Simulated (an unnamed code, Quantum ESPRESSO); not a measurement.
# PrTe (Pm-3m): what goes wrong in a phonon run

What do faulty inputs do to a phonon run on PrTe (Pm-3m)?

Method: DFT PBEsol, scalar-relativistic, plane waves, PseudoDojo norm-conserving, 4f in core pseudopotentials, in Quantum ESPRESSO 7.5.

### 1. Starting point

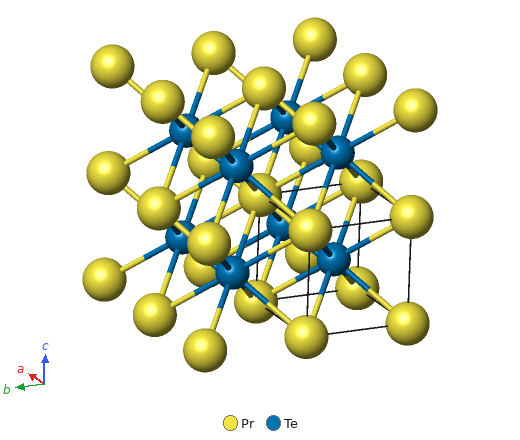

Start, viewed from a free direction; praseodymium yellow, tellurium blue. 2×2×2 cells are drawn. Some periodic images of atoms are drawn too.

Structure file:

```cif
data_structure
_symmetry_space_group_name_H-M 'P 1'
_symmetry_Int_Tables_number 1
_cell_length_a 3.8389
_cell_length_b 3.8389
_cell_length_c 3.8389
_cell_angle_alpha 90.000
_cell_angle_beta 90.000
_cell_angle_gamma 90.000
_cell_volume 56.58
loop_
_atom_site_label
_atom_site_type_symbol
_atom_site_fract_x
_atom_site_fract_y
_atom_site_fract_z
_atom_site_occupancy
Pr1 Pr 0.00000 0.00000 0.00000 1
Te2 Te 0.50000 0.50000 0.50000 1
```

### 2. Ground state

The response is built on this ground state, so it is converged far tighter than an energy would need. Occupations are smeared.

The input, scf.in:

```
 &control
    calculation='scf',
    prefix='x',
    outdir='./tmp',
    pseudo_dir='./pseudo',
    tprnfor=.true.,
    tstress=.true.,
 /
 &system
    ibrav=0,
    nat=2,
    ntyp=2,
    ecutwfc=68.0,
    input_dft='pbesol',
    occupations='smearing',
    smearing='mv',
    degauss=0.02,
 /
 &electrons
    conv_thr=1.0d-12,
    mixing_beta=0.7,
    electron_maxstep=100,
 /
ATOMIC_SPECIES
 Pr    140.9077  Pr.upf
 Te    127.6000  Te.upf
CELL_PARAMETERS angstrom
     3.838944078    0.000000000    0.000000000
     0.000000000    3.838944078    0.000000000
     0.000000000    0.000000000    3.838944078
ATOMIC_POSITIONS crystal
 Pr     0.000000000   0.000000000   0.000000000
 Te     0.500000000   0.500000000   0.500000000
K_POINTS automatic
 8 8 8 0 0 0
```

Run with:

```sh
OMP_NUM_THREADS=1 mpirun -n 4 pw.x -nk 4 -in scf.in > scf.out
```

The log of the run:

```text
[banners, grids, parts of the stress and lines that vanish by symmetry left out]
Program PWSCF v.7.5
     IMPORTANT: XC functional enforced from input :
     Exchange-correlation= PBESOL
                           (   1   4  10   8   0   0   0)
[...]
kinetic-energy cutoff     =      68.0000  Ry
     charge density cutoff     =     272.0000  Ry
     scf convergence threshold =      1.0E-12
[...]
Exchange-correlation= PBESOL
                           (   1   4  10   8   0   0   0)
[...]
48 Sym. Ops., with inversion, found
[...]
number of k points=    35  Marzari-Vanderbilt smearing, width (Ry)=  0.0200
[...]
End of self-consistent calculation
[...]
the Fermi energy is    13.2520 ev
!    total energy              =    -283.12038484 Ry
[...]
convergence has been achieved in   9 iterations
[...]
atom    1 type  1   force =     0.00000000    0.00000000    0.00000000
     atom    2 type  2   force =     0.00000000    0.00000000    0.00000000
     Total force =     0.000000     Total SCF correction =     0.000000
[...]
total   stress  (Ry/bohr**3)                   (kbar)     P=       -2.48
[...]
XML data file, charge density, pseudopotentials, collected wavefunctions

   JOB DONE.
```

Elapsed: 8.1 s, on 4 MPI ranks of Arm Neoverse V2, shared host.

Read from the output:

| Item | Value |
| --- | --- |
| volume per atom | 28.29 Å³ |
| pressure | -0.248 GPa |
| gap on the k-mesh | 0 eV |

The cell stands at -0.25 GPa, close enough for stiff modes, while soft ones can move.

### 3. Linear response at Γ

At q = 0 one unit cell holds all displacements; symmetry groups them into irreducible representations that are solved one by one. With smeared occupations no response to a homogeneous field can be asked.

The input, ph.in:

```
phonons
 &inputph
    prefix='x',
    outdir='./tmp',
    fildyn='g.dyn',
    tr2_ph=1.0d-18,
    alpha_mix(1)=0.4,
    nmix_ph=8,
 /
0.000000000 0.000000000 0.000000000
```

Run with:

```sh
OMP_NUM_THREADS=1 mpirun -n 4 ph.x -nk 4 -in ph.in > ph.out
```

The log of the run:

```text
[banners, grids, parts of the stress and lines that vanish by symmetry left out]
[banner, memory and clock lines left out]
Program PHONON v.7.5

     ./tmp/x.save/

     IMPORTANT: XC functional enforced from input :
     Exchange-correlation= PBESOL
                           (   1   4  10   8   0   0   0)
     Any further DFT definition will be discarded
     Please, verify this is what you really want

     G-vector sticks info

     Reading collected, re-writing distributed wavefunctions in ./tmp/

     Number and degeneracy of irreps per q-point
       N         xq(1)         xq(2)         xq(3)   N irreps
       1   0.000000000   0.000000000   0.000000000       2
        3   3

     Calculation of q =    0.0000000   0.0000000   0.0000000

     phonons

     bravais-lattice index     =            0
     lattice parameter (alat)  =       7.2546  a.u.
     unit-cell volume          =     381.7965 (a.u.)^3
     number of atoms/cell      =            2
     number of atomic types    =            2
     kinetic-energy cut-off    =      68.0000  Ry
     charge density cut-off    =     272.0000  Ry
     convergence threshold     =      1.0E-18
     beta                      =       0.4000
     number of iterations used =            8
     Exchange-correlation= PBESOL
                           (   1   4  10   8   0   0   0)

     celldm(1)=    7.25455  celldm(2)=    0.00000  celldm(3)=    0.00000
     celldm(4)=    0.00000  celldm(5)=    0.00000  celldm(6)=    0.00000

     crystal axes: (cart. coord. in units of alat)
               a(1) = (  1.0000  0.0000  0.0000 )
               a(2) = (  0.0000  1.0000  0.0000 )
               a(3) = (  0.0000  0.0000  1.0000 )

     reciprocal axes: (cart. coord. in units 2 pi/alat)
               b(1) = (  1.0000  0.0000  0.0000 )
               b(2) = (  0.0000  1.0000  0.0000 )
               b(3) = (  0.0000  0.0000  1.0000 )

     Atoms inside the unit cell:

     Cartesian axes

     site n.  atom      mass           positions (alat units)
        1  Pr    140.9077   tau(    1) = (    0.00000    0.00000    0.00000  )
        2  Te    127.6000   tau(    2) = (    0.50000    0.50000    0.50000  )

     Computing dynamical matrix for
                    q = (   0.0000000   0.0000000   0.0000000 )

     49 Sym.Ops. (with q -> -q+G )

     G cutoff =  362.6022  (  28887 G-vectors)     FFT grid: ( 40, 40, 40)

     number of k points=    35  Marzari-Vanderbilt smearing, width (Ry)=  0.0200
                       cart. coord. in units 2pi/alat
        k(    1) = (   0.0000000   0.0000000   0.0000000), wk =   0.0039062
        k(    2) = (   0.0000000   0.0000000   0.1250000), wk =   0.0234375
        k(    3) = (   0.0000000   0.0000000   0.2500000), wk =   0.0234375
        [... further k-points left out ...]

     PseudoPot. # 1 for Pr read from file:
     ./pseudo/Pr.upf
     Pseudo is Norm-conserving + core correction, Zval = 11.0
     Using radial grid of 1772 points,  7 beta functions with:
                l(1) =   0
                l(2) =   0
                l(3) =   1
                l(4) =   1
                l(5) =   2
                l(6) =   2
                l(7) =   3

     PseudoPot. # 2 for Te read from file:
     ./pseudo/Te.upf
     Pseudo is Norm-conserving + core correction, Zval = 16.0
     Using radial grid of 1294 points,  6 beta functions with:
                l(1) =   0
                l(2) =   0
                l(3) =   1
                l(4) =   1
                l(5) =   2
                l(6) =   2

     Mode symmetry, O_h (m-3m)  point group:

     Atomic displacements:
     There are    2 irreducible representations

     Representation     1      3 modes -  To be done

     Representation     2      3 modes -  To be done

     Alpha used in Ewald sum =   2.6000

     Representation #   1 modes #   1   2   3

     Self-consistent Calculation
      thresh= 1.000E-02 alpha_mix =  0.400 |ddv_scf|^2 =  4.807E-06
      thresh= 2.192E-04 alpha_mix =  0.400 |ddv_scf|^2 =  5.899E-08
      thresh= 2.429E-05 alpha_mix =  0.400 |ddv_scf|^2 =  4.392E-09
      thresh= 6.628E-06 alpha_mix =  0.400 |ddv_scf|^2 =  3.681E-10
      thresh= 1.919E-06 alpha_mix =  0.400 |ddv_scf|^2 =  4.304E-12
      thresh= 2.075E-07 alpha_mix =  0.400 |ddv_scf|^2 =  2.837E-13
      thresh= 5.326E-08 alpha_mix =  0.400 |ddv_scf|^2 =  6.977E-15
      thresh= 8.353E-09 alpha_mix =  0.400 |ddv_scf|^2 =  2.490E-17
      thresh= 4.990E-10 alpha_mix =  0.400 |ddv_scf|^2 =  4.400E-18
      thresh= 2.098E-10 alpha_mix =  0.400 |ddv_scf|^2 =  1.686E-19

     End of self-consistent calculation

     Convergence has been achieved

     Representation #   2 modes #   4   5   6

     Self-consistent Calculation
      thresh= 1.000E-02 alpha_mix =  0.400 |ddv_scf|^2 =  6.372E-07
      thresh= 7.982E-05 alpha_mix =  0.400 |ddv_scf|^2 =  2.114E-08
      thresh= 1.454E-05 alpha_mix =  0.400 |ddv_scf|^2 =  1.412E-09
      thresh= 3.758E-06 alpha_mix =  0.400 |ddv_scf|^2 =  1.019E-10
      thresh= 1.009E-06 alpha_mix =  0.400 |ddv_scf|^2 =  7.435E-13
      thresh= 8.623E-08 alpha_mix =  0.400 |ddv_scf|^2 =  3.704E-14
      thresh= 1.924E-08 alpha_mix =  0.400 |ddv_scf|^2 =  2.596E-15
      thresh= 5.095E-09 alpha_mix =  0.400 |ddv_scf|^2 =  5.331E-17
      thresh= 7.301E-10 alpha_mix =  0.400 |ddv_scf|^2 =  2.341E-18
      thresh= 1.530E-10 alpha_mix =  0.400 |ddv_scf|^2 =  7.085E-20

     End of self-consistent calculation

     Convergence has been achieved

     Number of q in the star =    1
     List of q in the star:
          1   0.000000000   0.000000000   0.000000000

     Diagonalizing the dynamical matrix

     q = (    0.000000000   0.000000000   0.000000000 )

 **************************************************************************
     freq (    1) =      -0.244192 [THz] =      -8.145382 [cm-1]
     freq (    2) =      -0.244192 [THz] =      -8.145382 [cm-1]
     freq (    3) =      -0.244192 [THz] =      -8.145382 [cm-1]
     freq (    4) =       3.389214 [THz] =     113.052001 [cm-1]
     freq (    5) =       3.389214 [THz] =     113.052001 [cm-1]
     freq (    6) =       3.389214 [THz] =     113.052001 [cm-1]
 **************************************************************************

     Mode symmetry, O_h (m-3m)  point group:

     freq (   1-   3) =         -8.1  [cm-1]   --> T_1u G_15  G_4- I
     freq (   4-   6) =        113.1  [cm-1]   --> T_1u G_15  G_4- I
```

It took 2 min on 4 MPI ranks; 8 min of CPU time.

Read from the output:

```
largest acoustic frequency at the zone centre before the sum rule : -8.15 cm⁻¹
highest optical zone-centre mode (no LO-TO term)                  : 113.0 cm⁻¹
lowest optical zone-centre mode                                   : 113.0 cm⁻¹
```

Optical modes; normalised displacements of the dynamical-matrix file. The modes at Γ (shares of kinetic energy by element, %):

```
mode  frequency (cm⁻¹)  symmetry  Pr %  Te %
   1             113.1       T1u    48    52
   2             113.1       T1u    48    52
   3             113.1       T1u    48    52
```

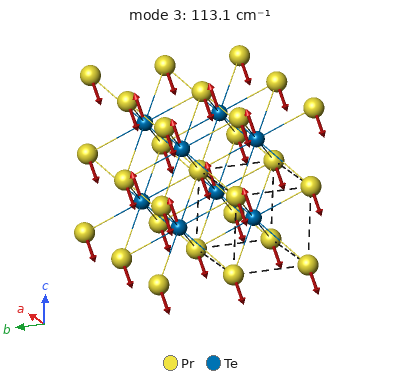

Displacement patterns of mode 3 at Γ; arrows are exaggerated. 2×2×2 cells are drawn. Some periodic images of atoms are drawn too.

The acoustic modes at Γ come out as far as 8.2 cm⁻¹ from zero, where they should vanish, a small numerical error.

### 4. Ground state: a cutoff far too low

Changes to scf.in since step 2:

```diff
@@ -12,3 +12,3 @@
     ntyp=2,
-    ecutwfc=68.0,
+    ecutwfc=6.0,
     input_dft='pbesol',
@@ -19,5 +19,5 @@
  &electrons
-    conv_thr=1.0d-12,
+    conv_thr=1.0d-10,
     mixing_beta=0.7,
-    electron_maxstep=100,
+    electron_maxstep=60,
  /
```

Run with:

```sh
OMP_NUM_THREADS=1 mpirun -n 4 pw.x -nk 4 -in scf.in > scf.out
```

The log of the run:

```text
[banners, grids, parts of the stress and lines that vanish by symmetry left out]
[banner, memory and clock lines left out]
Program PWSCF v.7.5

[...]
Exchange-correlation= PBESOL
                           (   1   4  10   8   0   0   0)
[...]
kinetic-energy cutoff     =       6.0000  Ry
     charge density cutoff     =      24.0000  Ry
     scf convergence threshold =      1.0E-10
[...]
Exchange-correlation= PBESOL
                           (   1   4  10   8   0   0   0)
[...]
48 Sym. Ops., with inversion, found
[...]
number of k points=    35  Marzari-Vanderbilt smearing, width (Ry)=  0.0200
[...]
End of self-consistent calculation
[...]
the Fermi energy is    16.2482 ev
!    total energy              =    -229.46935204 Ry
[...]
convergence has been achieved in  11 iterations
[...]
atom    1 type  1   force =     0.00000000    0.00000000    0.00000000
     atom    2 type  2   force =     0.00000000    0.00000000    0.00000000
     Total force =     0.000000     Total SCF correction =     0.000000
[...]
total   stress  (Ry/bohr**3)                   (kbar)     P=    -4244.62
[...]
XML data file, charge density, pseudopotentials, collected wavefunctions
```

Wall time 0.91 s (4 MPI ranks); 3.3 s of CPU time.

The program raised no error, yet the settings are not those of a careful run.

The fault: a cutoff far too low; the pressure is -424.5 GPa against -0.248 GPa in the sound run.

The basis can't describe the potentials; the cutoff belongs at or above the value recommended for the files.

### 5. Linear response at Γ: a cutoff far too low

The response is run on the faulty ground state of the step before.

It starts from a fresh copy of the ground state of step 4.

The input, ph.in:

```
phonons
 &inputph
    prefix='x',
    outdir='./tmp',
    fildyn='b.dyn',
    tr2_ph=1.0d-18,
    alpha_mix(1)=0.4,
    nmix_ph=8,
    niter_ph=50,
 /
0.000000000 0.000000000 0.000000000
```

Run with:

```sh
OMP_NUM_THREADS=1 mpirun -n 4 ph.x -nk 4 -in ph.in > ph.out
```

The log of the run:

```text
[banners, grids, parts of the stress and lines that vanish by symmetry left out]
[banner, memory and clock lines left out]
Program PHONON v.7.5

     ./tmp/x.save/

     IMPORTANT: XC functional enforced from input :
     Exchange-correlation= PBESOL
                           (   1   4  10   8   0   0   0)
     Any further DFT definition will be discarded
     Please, verify this is what you really want

     G-vector sticks info

     Check: negative core charge=   -0.011280
     Reading collected, re-writing distributed wavefunctions in ./tmp/

     Number and degeneracy of irreps per q-point
       N         xq(1)         xq(2)         xq(3)   N irreps
       1   0.000000000   0.000000000   0.000000000       2
        3   3

     Calculation of q =    0.0000000   0.0000000   0.0000000

     phonons

     bravais-lattice index     =            0
     lattice parameter (alat)  =       7.2546  a.u.
     unit-cell volume          =     381.7965 (a.u.)^3
     number of atoms/cell      =            2
     number of atomic types    =            2
     kinetic-energy cut-off    =       6.0000  Ry
     charge density cut-off    =      24.0000  Ry
     convergence threshold     =      1.0E-18
     beta                      =       0.4000
     number of iterations used =            8
     Exchange-correlation= PBESOL
                           (   1   4  10   8   0   0   0)

     celldm(1)=    7.25455  celldm(2)=    0.00000  celldm(3)=    0.00000
     celldm(4)=    0.00000  celldm(5)=    0.00000  celldm(6)=    0.00000

     crystal axes: (cart. coord. in units of alat)
               a(1) = (  1.0000  0.0000  0.0000 )
               a(2) = (  0.0000  1.0000  0.0000 )
               a(3) = (  0.0000  0.0000  1.0000 )

     reciprocal axes: (cart. coord. in units 2 pi/alat)
               b(1) = (  1.0000  0.0000  0.0000 )
               b(2) = (  0.0000  1.0000  0.0000 )
               b(3) = (  0.0000  0.0000  1.0000 )

     Atoms inside the unit cell:

     Cartesian axes

     site n.  atom      mass           positions (alat units)
        1  Pr    140.9077   tau(    1) = (    0.00000    0.00000    0.00000  )
        2  Te    127.6000   tau(    2) = (    0.50000    0.50000    0.50000  )

     Computing dynamical matrix for
                    q = (   0.0000000   0.0000000   0.0000000 )

     49 Sym.Ops. (with q -> -q+G )

     G cutoff =   31.9943  (    739 G-vectors)     FFT grid: ( 12, 12, 12)

     number of k points=    35  Marzari-Vanderbilt smearing, width (Ry)=  0.0200
                       cart. coord. in units 2pi/alat
        k(    1) = (   0.0000000   0.0000000   0.0000000), wk =   0.0039062
        k(    2) = (   0.0000000   0.0000000   0.1250000), wk =   0.0234375
        k(    3) = (   0.0000000   0.0000000   0.2500000), wk =   0.0234375
        [... further k-points left out ...]

     PseudoPot. # 1 for Pr read from file:
     ./pseudo/Pr.upf
     Pseudo is Norm-conserving + core correction, Zval = 11.0
     Using radial grid of 1772 points,  7 beta functions with:
                l(1) =   0
                l(2) =   0
                l(3) =   1
                l(4) =   1
                l(5) =   2
                l(6) =   2
                l(7) =   3

     PseudoPot. # 2 for Te read from file:
     ./pseudo/Te.upf
     Pseudo is Norm-conserving + core correction, Zval = 16.0
     Using radial grid of 1294 points,  6 beta functions with:
                l(1) =   0
                l(2) =   0
                l(3) =   1
                l(4) =   1
                l(5) =   2
                l(6) =   2

     Mode symmetry, O_h (m-3m)  point group:

     Atomic displacements:
     There are    2 irreducible representations

     Representation     1      3 modes -  To be done

     Representation     2      3 modes -  To be done

     Alpha used in Ewald sum =   0.2000

     Representation #   1 modes #   1   2   3

     Self-consistent Calculation
      thresh= 1.000E-02 alpha_mix =  0.400 |ddv_scf|^2 =  6.712E-05
      thresh= 8.193E-04 alpha_mix =  0.400 |ddv_scf|^2 =  5.099E-06
      thresh= 2.258E-04 alpha_mix =  0.400 |ddv_scf|^2 =  8.397E-07
      thresh= 9.164E-05 alpha_mix =  0.400 |ddv_scf|^2 =  1.643E-08
      thresh= 1.282E-05 alpha_mix =  0.400 |ddv_scf|^2 =  1.709E-10
      thresh= 1.307E-06 alpha_mix =  0.400 |ddv_scf|^2 =  3.237E-11
      thresh= 5.689E-07 alpha_mix =  0.400 |ddv_scf|^2 =  1.015E-13
      thresh= 3.185E-08 alpha_mix =  0.400 |ddv_scf|^2 =  1.762E-15
      thresh= 4.198E-09 alpha_mix =  0.400 |ddv_scf|^2 =  4.069E-16
      thresh= 2.017E-09 alpha_mix =  0.400 |ddv_scf|^2 =  5.031E-19

     End of self-consistent calculation

     Convergence has been achieved

     Representation #   2 modes #   4   5   6

     Self-consistent Calculation
      thresh= 1.000E-02 alpha_mix =  0.400 |ddv_scf|^2 =  2.134E-05
      thresh= 4.619E-04 alpha_mix =  0.400 |ddv_scf|^2 =  1.121E-06
      thresh= 1.059E-04 alpha_mix =  0.400 |ddv_scf|^2 =  3.977E-08
      thresh= 1.994E-05 alpha_mix =  0.400 |ddv_scf|^2 =  2.098E-09
      thresh= 4.580E-06 alpha_mix =  0.400 |ddv_scf|^2 =  3.233E-11
      thresh= 5.686E-07 alpha_mix =  0.400 |ddv_scf|^2 =  6.069E-12
      thresh= 2.464E-07 alpha_mix =  0.400 |ddv_scf|^2 =  2.185E-14
      thresh= 1.478E-08 alpha_mix =  0.400 |ddv_scf|^2 =  2.395E-16
      thresh= 1.547E-09 alpha_mix =  0.400 |ddv_scf|^2 =  3.755E-17
      thresh= 6.128E-10 alpha_mix =  0.400 |ddv_scf|^2 =  1.038E-19

     End of self-consistent calculation

     Convergence has been achieved

     Number of q in the star =    1
     List of q in the star:
          1   0.000000000   0.000000000   0.000000000

     Diagonalizing the dynamical matrix

     q = (    0.000000000   0.000000000   0.000000000 )

 **************************************************************************
     freq (    1) =       6.316037 [THz] =     210.680327 [cm-1]
     freq (    2) =       6.316037 [THz] =     210.680327 [cm-1]
     freq (    3) =       6.316037 [THz] =     210.680327 [cm-1]
     freq (    4) =      10.172912 [THz] =     339.331833 [cm-1]
     freq (    5) =      10.172912 [THz] =     339.331833 [cm-1]
     freq (    6) =      10.172912 [THz] =     339.331833 [cm-1]
 **************************************************************************

     Mode symmetry, O_h (m-3m)  point group:

     freq (   1-   3) =        210.7  [cm-1]   --> T_1u G_15  G_4- I
     freq (   4-   6) =        339.3  [cm-1]   --> T_1u G_15  G_4- I
```

Elapsed: 2.1 s, on 4 MPI ranks.

The program raised no error, yet the settings are not those of a careful run.

The fault: a cutoff far too low; the modes run from 211 to 339 cm⁻¹, where the sound run has -8 to 113 cm⁻¹.

The basis can't describe the potentials; the cutoff belongs at or above the value recommended for the files.

### 6. Results

```
A cutoff far too low (pw.x) : ran to the end; the pressure is -424.5 GPa against -0.248 GPa in the sound run
A cutoff far too low (ph.x) : ran to the end; the modes run from 211 to 339 cm⁻¹, where the sound run has -8 to 113 cm⁻¹
```

**Reading.** It runs on without an error for a cutoff far too low; there the results, not the exit status, have to be read.

[Host names and launcher messages were left out of these logs when they were recorded.]

[Logs are printed without paths, hosts, clocks, repeated set-up lines and the standing remarks that a program may print on its own settings, such as how far it seeks lower states.]

[Hosts, paths, dates, database ids (printed as entryN), source tags and the programs' standing remarks are cut or masked in the printed files.]
